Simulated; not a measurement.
# Bands of WS₂ along high-symmetry lines, by element

Two layers of WS₂; a = 3.153 Å in the plane. A PBE calculation with spin–orbit coupling by the program (a plane-wave cutoff of 650 eV and 12 × 12 × 1 k-points). The size of the dots shows how much of each state lies on each element, as shares of the weight projected on atoms.

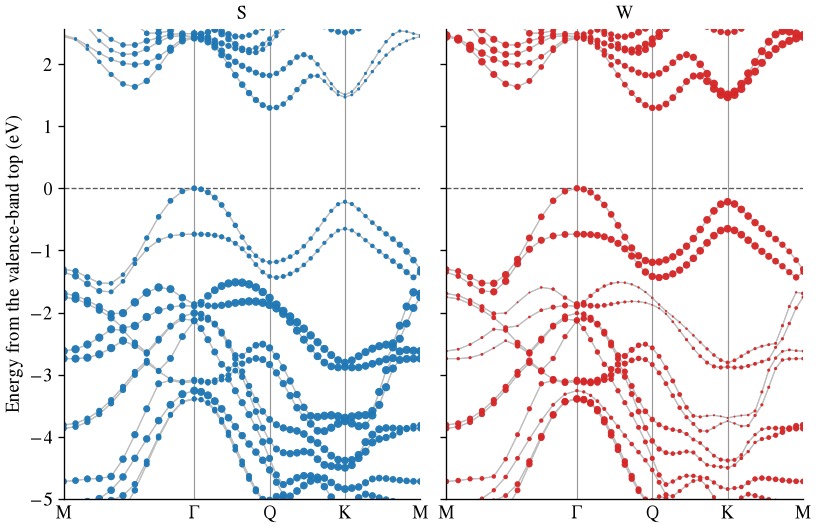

At the valence-band top, at Γ, 55 % of the weight lies on W and 45 % on S. At the conduction-band bottom, at Q, 55 % of the weight lies on W and 45 % on S. Along this path the valence-band top lies at Γ and the conduction-band bottom at Q. The gap between them is 1.29 eV and indirect; the smallest vertical gap is 1.69 eV, at K. Gaps from PBE tend to fall short of measured ones, often by a third or more.

Run time: 56 s on 4 threads of Intel Xeon 6975P-C (Granite Rapids), shared host (SCF and bands, PBE+D3(BJ), spin-orbit, WS2, 6 atoms, k-mesh 12×12×1, cutoff 650 eV).
